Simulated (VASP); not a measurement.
## SiS2: cell size against the level of theory

Aim: relax SiS2 at several levels and hold each cell against experiment. The levels: PBE, LDA and r2SCAN. LASPH is on for some levels and off for others; the table marks which. The start is a cell from a database of measured crystal structures.

Program: VASP 6.6.1. Level of theory: PBE; plane waves and PAW (Si, S), in the first sound run; inputs show where later runs differ. Results are calculated unless marked as measured.

## (1) Set-up

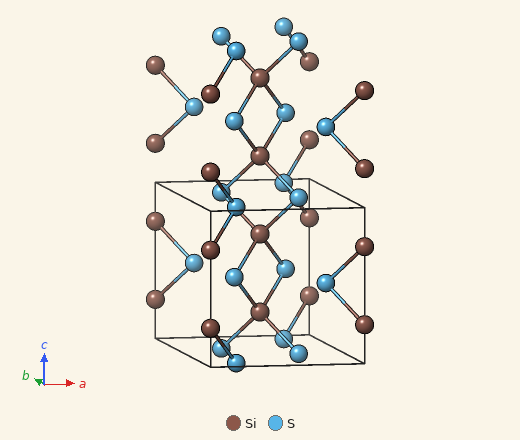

Start, viewed slightly off an axis; silicon brown, sulfur blue. 1×1×2 cells are drawn. This picture shows the conventional cell, with its axes. Some periodic images of atoms are drawn too.

## (2) Relaxation with PBE

The start need not lie at this functional's minimum. ISIF = 3 frees volume, shape and positions, and EDIFFG sets the threshold on forces and stress at which the search stops. PBE, the usual starting point, adds the gradient of the density.

File INCAR:

```
SYSTEM = SiS2
PREC = Accurate
ENCUT = 520
EDIFF = 1E-06
NELM = 100
ISMEAR = -1
SIGMA = 0.05
LREAL = .FALSE.
ALGO = Normal
GGA = PE
NBANDS = 22
LORBIT = 11
LWAVE = .FALSE.
LCHARG = .FALSE.
KPAR = 2
IBRION = 2
NSW = 60
ISIF = 3
EDIFFG = -0.01
```

File POSCAR:

```
SiS2
1.0
   -2.7820000000      4.7725000000      2.7760000000
    2.7820000000     -4.7725000000      2.7760000000
    2.7820000000      4.7725000000     -2.7760000000
Si S
2 4
Direct
    0.7500000000      0.7500000000      0.0000000000
    0.2500000000      0.2500000000      0.0000000000
    0.1182000000      0.2088000000      0.3270000000
    0.8818000000      0.7912000000      0.6730000000
    0.6182000000      0.2912000000      0.9094000000
    0.3818000000      0.7088000000      0.0906000000
```

File KPOINTS:

```
Automatic mesh
0
Gamma
7 7 7
0 0 0
```

Potentials, in the order of the species: Si and S (PBE family, release 64).

Run with:

```sh
> mpirun -np 2 vasp_std
```

What it wrote:

```text
[banner, memory and clock lines left out]
running    2 mpi-ranks, on    1 nodes
 distrk:  each k-point on    1 cores,    2 groups
 distr:  one band on    1 cores,    1 groups

 POSCAR found type information on POSCAR SiS
 POSCAR found :  2 types and       6 ions
 LDA part: xc-table for (Slater+PW92), standard interpolation
 POSCAR, INCAR and KPOINTS ok, starting setup
 FFT: planning ... GRIDC
 FFT: planning ... GRID_SOFT
 FFT: planning ... GRID
 WAVECAR not read
 entering main loop
       N       E                     dE             d eps       ncg     rms          rms(c)
DAV:   1     0.161882344162E+03    0.16188E+03   -0.13098E+04  2816   0.122E+03
DAV:   2    -0.187387956526E+02   -0.18062E+03   -0.17197E+03  3956   0.205E+02
DAV:   3    -0.320078919977E+02   -0.13269E+02   -0.13163E+02  3578   0.615E+01
DAV:   4    -0.322958853070E+02   -0.28799E+00   -0.28719E+00  3572   0.107E+01
DAV:   5    -0.323050261065E+02   -0.91408E-02   -0.91359E-02  3646   0.186E+00    0.184E+01
DAV:   6    -0.314176657449E+02    0.88736E+00   -0.14101E+00  3440   0.544E+00    0.106E+01
DAV:   7    -0.312903843397E+02    0.12728E+00   -0.11111E+00  3434   0.485E+00    0.303E+00
DAV:   8    -0.312867060333E+02    0.36783E-02   -0.11370E-01  3542   0.182E+00    0.808E-01
DAV:   9    -0.312863748176E+02    0.33122E-03   -0.43354E-03  3548   0.375E-01    0.471E-01
DAV:  10    -0.312865763188E+02   -0.20150E-03   -0.18239E-03  3866   0.235E-01    0.113E-01
DAV:  11    -0.312865490350E+02    0.27284E-04   -0.14374E-04  3560   0.741E-02    0.740E-02
DAV:  12    -0.312865525451E+02   -0.35101E-05   -0.18850E-05  3574   0.233E-02    0.260E-02
DAV:  13    -0.312865677679E+02   -0.15223E-04   -0.16227E-05  3536   0.246E-02    0.335E-02
DAV:  14    -0.312865676756E+02    0.92313E-07   -0.17468E-06  2732   0.821E-03
   1 F= -.31286568E+02 E0= -.31286568E+02  d E =-.312866E+02
 curvature:   0.00 expect dE= 0.000E+00 dE for cont linesearch  0.000E+00
 trial: gam= 0.00000 g(F)=  0.100E-01 g(S)=  0.914E-01 ort = 0.000E+00 (trialstep = 0.100E+01)
 search vector abs. value=  0.101E+00
 bond charge predicted
       N       E                     dE             d eps       ncg     rms          rms(c)
DAV:   1    -0.314676147512E+02   -0.18105E+00   -0.45999E+00  3362   0.111E+01    0.330E+00
DAV:   2    -0.313217369500E+02    0.14588E+00   -0.32798E-01  3212   0.299E+00    0.135E+00
DAV:   3    -0.312876435963E+02    0.34093E-01   -0.11531E-01  3458   0.146E+00    0.418E-01
DAV:   4    -0.312854997548E+02    0.21438E-02   -0.34321E-03  3580   0.341E-01    0.254E-01
DAV:   5    -0.312850068098E+02    0.49295E-03   -0.74992E-04  3500   0.147E-01    0.148E-01
DAV:   6    -0.312849808774E+02    0.25932E-04   -0.10509E-04  3526   0.571E-02    0.514E-02
DAV:   7    -0.312849686926E+02    0.12185E-04   -0.39237E-05  3536   0.306E-02    0.118E-02
DAV:   8    -0.312849695351E+02   -0.84252E-06   -0.17353E-06  2638   0.783E-03
   2 F= -.31284970E+02 E0= -.31284970E+02  d E =0.159814E-02
[... from here on, the cycles between the ionic steps are left out ...]
   3 F= -.31310760E+02 E0= -.31310760E+02  d E =-.241924E-01
   4 F= -.31323451E+02 E0= -.31323451E+02  d E =-.126906E-01
   5 F= -.31354196E+02 E0= -.31354196E+02  d E =-.434358E-01
   6 F= -.31389237E+02 E0= -.31389237E+02  d E =-.784770E-01
   7 F= -.31383506E+02 E0= -.31383506E+02  d E =-.727458E-01
   8 F= -.31395229E+02 E0= -.31395229E+02  d E =-.844687E-01
   9 F= -.31402410E+02 E0= -.31402410E+02  d E =-.718087E-02
  10 F= -.31411773E+02 E0= -.31411773E+02  d E =-.165443E-01
  11 F= -.31413786E+02 E0= -.31413786E+02  d E =-.201292E-02
  12 F= -.31417604E+02 E0= -.31417604E+02  d E =-.583143E-02
  13 F= -.31415186E+02 E0= -.31415186E+02  d E =-.341272E-02
  14 F= -.31418295E+02 E0= -.31418295E+02  d E =-.652216E-02
  15 F= -.31418358E+02 E0= -.31418358E+02  d E =-.630013E-04
  16 F= -.31418510E+02 E0= -.31418510E+02  d E =-.214940E-03
  17 F= -.31418645E+02 E0= -.31418645E+02  d E =-.350226E-03
  18 F= -.31418690E+02 E0= -.31418690E+02  d E =-.445169E-04
  19 F= -.31418798E+02 E0= -.31418798E+02  d E =-.152814E-03
 curvature:  -1.15 expect dE=-0.222E-03 dE for cont linesearch -0.529E-04
 ZBRENT: increasing intervall
 opt :   0.7772  next Energy=   -31.418895 (dE=-0.249E-03)
 bond charge predicted
       N       E                     dE             d eps       ncg     rms          rms(c)
DAV:   1    -0.314189903796E+02   -0.19195E-03   -0.29806E-02  2930   0.870E-01    0.128E-01
DAV:   2    -0.314189661429E+02    0.24237E-04   -0.18276E-03  3810   0.247E-01    0.539E-02
DAV:   3    -0.314189206495E+02    0.45493E-04   -0.90607E-05  3610   0.554E-02    0.364E-02
DAV:   4    -0.314189030121E+02    0.17637E-04   -0.42566E-05  3518   0.342E-02    0.114E-02
DAV:   5    -0.314189026515E+02    0.36066E-06   -0.50383E-06  3542   0.128E-02
  20 F= -.31418903E+02 E0= -.31418903E+02  d E =-.257285E-03
 curvature:  -2.11 expect dE=-0.494E-04 dE for cont linesearch -0.268E-05
 trial: gam= 0.07200 g(F)=  0.545E-06 g(S)=  0.229E-04 ort = 0.626E-04 (trialstep = 0.218E+00)
 search vector abs. value=  0.484E-04
 reached required accuracy - stopping structural energy minimisation
```

Wall time 18 min (2 MPI ranks of Intel Xeon Platinum 8175M at 2.50GHz (Skylake/Cascade Lake), shared host); peak memory 0.85 GiB.

Lines that name or quote the potential files are left out of all logs, and their timing lines are given in words.

From OUTCAR (step 2):

```text
ion  position               nearest neighbor table
   1  0.750  0.750  0.000-   5 2.13   4 2.13   3 2.13   6 2.13   2 2.78   2 2.78
   2  0.250  0.250  0.000-   6 2.13   4 2.13   3 2.13   5 2.13   1 2.78   1 2.78
   3  0.118  0.209  0.327-   1 2.13   2 2.13
   4  0.882  0.791  0.673-   1 2.13   2 2.13
   5  0.618  0.291  0.909-   1 2.13   2 2.13
   6  0.382  0.709  0.091-   2 2.13   1 2.13

  LATTYP: Found a body centered orthorhombic cell.
 ALAT       =     5.5520000000
 B/A-ratio  =     1.0021613833
 C/A-ratio  =     1.7192002882

 Subroutine GETGRP returns: Found  8 space group operations
 (whereof  4 operations were pure point group operations)

The static configuration has the point symmetry C_2h.
 The point group associated with its full space group is D_2h.

 Found     64 irreducible k-points:

   k-points           NKPTS =     64   k-points in BZ     NKDIM =     64   number of bands    NBANDS=     22

   dimension x,y,z NGX =    48 NGY =   48 NGZ =   48
   dimension x,y,z NGXF=    96 NGYF=   96 NGZF=   96

   ENCUT  =  520.0 eV  38.22 Ry    6.18 a.u.  11.50 11.50 11.50*2*pi/ulx,y,z

   NELECT =      32.0000    total number of electrons

 k-points in reciprocal lattice and weights: Automatic mesh
   0.00000000  0.00000000  0.00000000       0.003
   0.14285714 -0.00000000  0.00000000       0.012
   0.28571429  0.00000000  0.00000000       0.012
   0.42857143 -0.00000000  0.00000000       0.012
  -0.00000000  0.14285714  0.00000000       0.012
   0.14285714  0.14285714  0.00000000       0.023
   0.28571429  0.14285714  0.00000000       0.023
   0.42857143  0.14285714  0.00000000       0.023
  -0.42857143  0.14285714  0.00000000       0.023
[...]
0.42857143 -0.42857143  0.42857143       0.006
  -0.42857143 -0.42857143  0.42857143       0.006

 average (electrostatic) potential at core
       1 -89.2378       2 -89.2378       3 -90.2852       4 -90.2852       5 -90.2852
       6 -90.2852

 E-fermi :   1.3224

 k-point     1 :       0.0000    0.0000    0.0000
  band No.  band energies     occupation
    ...
     12      -1.4228      2.00000
     13      -1.4189      2.00000
     14      -0.8011      2.00000
     15      -0.7613      2.00000
     16       0.0818      2.00000
     17       4.1616      0.00000
     18       4.2537      0.00000
     19       4.3591      0.00000
     20       5.3674      0.00000
     21       5.9905      0.00000
    ...

 k-point     2 :       0.1429   -0.0000    0.0000
  band No.  band energies     occupation
    ...
     12      -1.6983      2.00000
     13      -1.3623      2.00000
     14      -0.7880      2.00000
     15      -0.7609      2.00000
     16      -0.0206      2.00000
     17       4.0485      0.00000
     18       4.4388      0.00000
     19       4.4871      0.00000
     20       5.2817      0.00000
     21       5.9375      0.00000
    ...

 k-point     3 :       0.2857    0.0000    0.0000
  band No.  band energies     occupation
    ...
     12      -1.6345      2.00000
     13      -1.1682      2.00000
     14      -0.6914      2.00000
     15      -0.6650      2.00000
     16      -0.2752      2.00000
     17       3.6833      0.00000
     18       4.4861      0.00000
     19       4.7972      0.00000
     20       5.1455      0.00000
     21       5.5028      0.00000
    ...

  Total        0.0353136      0.0353239     -0.0188412      0.0000000      0.0000000      0.0000000
  in kB        0.2993001      0.2993874     -0.1596883      0.0000000      0.0000000      0.0000000
  external PRESSURE =       0.1463331 kB  Pullay stress =       0.0000000 kB

  energy-cutoff  :      520.00
  volume of cell :      189.04
      direct lattice vectors                 reciprocal lattice vectors
    -3.103114627  5.451427320  2.793683381     0.000000000  0.091719099  0.178975185
     3.103114627 -5.451427320  2.793683381     0.161128434  0.000000000  0.178975185
     3.103114627  5.451427320 -2.793683381     0.161128434  0.091719099  0.000000000

 POSITION                                       TOTAL-FORCE (eV/Angst)
 -----------------------------------------------------------------------------------
      0.00000      0.00000      4.19053         0.000000      0.000000      0.000000
      0.00000      0.00000      1.39684         0.000000      0.000000      0.000000
      1.15410      1.15111     -0.00000         0.001617      0.000456     -0.000000
      1.94902      4.30032      2.79368        -0.001617     -0.000456      0.000000
      1.94902      6.60254      0.00000        -0.001617      0.000456      0.000000
      1.15410     -1.15111      2.79368         0.001617     -0.000456     -0.000000
 -----------------------------------------------------------------------------------
    total drift:                               -0.000000     -0.000000     -0.000000

  FREE ENERGIE OF THE ION-ELECTRON SYSTEM (eV)
  ---------------------------------------------------
  free  energy   TOTEN  =       -31.4189026515 eV

  energy  without entropy=      -31.4189026514  energy(sigma->0) =      -31.41890265

 reached required accuracy - stopping structural energy minimisation

 total charge
# of ion       s       p       d       tot
------------------------------------------
    1        0.702   0.856   0.000   1.557
    2        0.702   0.856   0.000   1.557
    3        1.351   2.405   0.000   3.756
    4        1.351   2.405   0.000   3.756
    5        1.351   2.405   0.000   3.756
    6        1.351   2.405   0.000   3.756
--------------------------------------------------
tot          6.808  11.331   0.000  18.139

[... 3 further parts left out ...]
```

CONTCAR:

```
SiS2
   1.00000000000000
    -3.1031146271897354    5.4514273201402297    2.7936833810652986
     3.1031146271897354   -5.4514273201402297    2.7936833810652986
     3.1031146271897354    5.4514273201402297   -2.7936833810652986
  Si              S
     2     4
Direct
     0.7500000000000000    0.7500000000000000    0.0000000000000000
     0.2500000000000000    0.2500000000000000    0.0000000000000000
     0.1055787967824178    0.1859578803099019    0.2915366770923197
     0.8944212032175823    0.8140421196900983    0.7084633229076804
     0.6055787967824177    0.3140421196900981    0.9196209164725088
     0.3944212032175822    0.6859578803099017    0.0803790835274912
```

The gap is read on the k-mesh alone, so it is an upper bound where the band edges lie off the mesh. The bonds form chains, held to each other by dispersion, which PBE lacks, so the spacing between them is unreliable. After so large a change of volume the plane waves of the start cell no longer fit, so the final stress carries a basis-set error. The run keeps the 8 symmetry operations of its start, so it cannot find a distortion of lower symmetry.

Step by step:

```csv
step,energy less that of the first step (eV),largest force (eV/Å),pressure (GPa),volume (Å³)
1,0.0000,0.2279,2.10,147.43
2,0.0016,0.6791,-1.62,154.42
3,-0.0242,0.2331,0.18,150.80
4,-0.0369,0.2191,0.18,152.31
5,-0.0676,0.1724,0.23,156.86
6,-0.1027,0.0550,0.50,166.13
7,-0.0969,0.3155,1.56,185.27
8,-0.1087,0.1871,1.18,177.38
9,-0.1158,0.1030,0.84,179.49
10,-0.1252,0.1436,-0.06,185.90
11,-0.1272,0.1195,-0.05,186.27
12,-0.1310,0.0487,-0.01,187.35
13,-0.1286,0.1056,0.08,189.54
14,-0.1317,0.0178,0.02,188.05
15,-0.1318,0.0163,0.01,188.13
16,-0.1319,0.0162,-0.02,188.39
17,-0.1321,0.0299,-0.09,188.89
18,-0.1321,0.0272,-0.08,188.90
19,-0.1322,0.0172,-0.05,188.95
20,-0.1323,0.0017,0.01,189.04
```

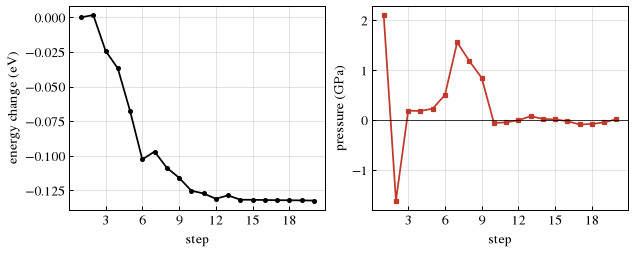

Energy and pressure along the relaxation.

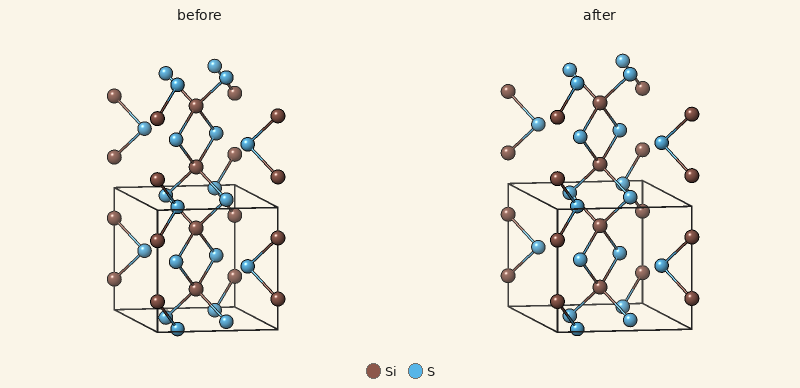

The structure before and after the relaxation, drawn at the same scale.

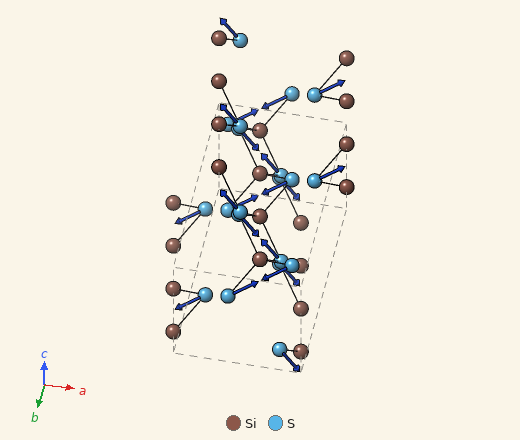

Displacements in the relaxation, exaggerated, measured against the changing cell; the longest in the cell stands for 0.20 Å. 1×1×2 conventional cells are drawn. Some periodic images of atoms are drawn too.

```csv
cell as run,before,after,change
a (Å),6.182,6.867,+11.1 %
b (Å),6.182,6.867,+11.1 %
c (Å),6.182,6.867,+11.1 %
α (°),126.51,126.27,-0.2 %
β (°),78.94,74.90,-5.1 %
γ (°),126.64,131.99,+4.2 %
volume (Å³/atom),24.57,31.51,+28.2 %
```

The atoms that moved most (Å, as changes of fractional coordinates times the final cell):

```csv
atom,dx,dy,dz,length
S6,-0.142,0.138,0.000,0.198
S3,-0.142,-0.138,0.000,0.198
S5,0.142,-0.138,0.000,0.198
S4,0.142,0.138,0.000,0.198
```

The relaxed structure:

```cif
data_structure
_symmetry_space_group_name_H-M 'P 1'
_symmetry_Int_Tables_number 1
_cell_length_a 6.8667
_cell_length_b 6.8667
_cell_length_c 6.8667
_cell_angle_alpha 126.268
_cell_angle_beta 74.899
_cell_angle_gamma 131.987
_cell_volume 189.04
loop_
_atom_site_label
_atom_site_type_symbol
_atom_site_fract_x
_atom_site_fract_y
_atom_site_fract_z
_atom_site_occupancy
Si1 Si 0.75000 0.75000 0.00000 1
Si2 Si 0.25000 0.25000 0.00000 1
S3 S 0.10558 0.18596 0.29154 1
S4 S 0.89442 0.81404 0.70846 1
S5 S 0.60558 0.31404 0.91962 1
S6 S 0.39442 0.68596 0.08038 1
```

This step gave:

```
electrons                       : 32
bands                           : 22
irreducible k-points            : 64
symmetry operations             : 8
free energy (TOTEN)             : -31.42 eV
Fermi energy                    : 1.322 eV
pressure                        : 0.01463 GPa
metallic                        : no
valence top at k                : -0.2857, 0.2857, 0.2857
conduction bottom at k          : -0.4286, -0.2857, 0.2857
least direct gap at k           : -0.4286, -0.4286, 0.4286
SCF cycles over all ionic steps : 155
gap on the k-mesh               : 3.083 eV
least direct gap on the k-mesh  : 3.389 eV
```

It ends with a largest force of 0.002 eV/Å and a pressure of 0.01 GPa. The volume lies +28.2 % from that of the database's start. That is far more than a functional's usual error. The conventional cell has a = 6.206, b = 10.903 and c = 5.587 Å.

(Part 1 of 3 ends here.)

[Lines on the potential files, build, host, timing and source positions are cut from VASP's logs without a mark.]

[Logs are printed without paths, hosts, clocks, repeated set-up lines and the standing remarks that a program may print on its own settings, such as how far it seeks lower states.]

[Hosts, paths, dates, database ids (printed as entryN), source tags and the programs' standing remarks are cut or masked in the printed files.]

[A measured line is paired with the nearest computed mode of its activity, which favours agreement.]

[In band tables of VASP the shares of atoms and orbitals are scaled to a sum of 1 inside the atoms' spheres.]
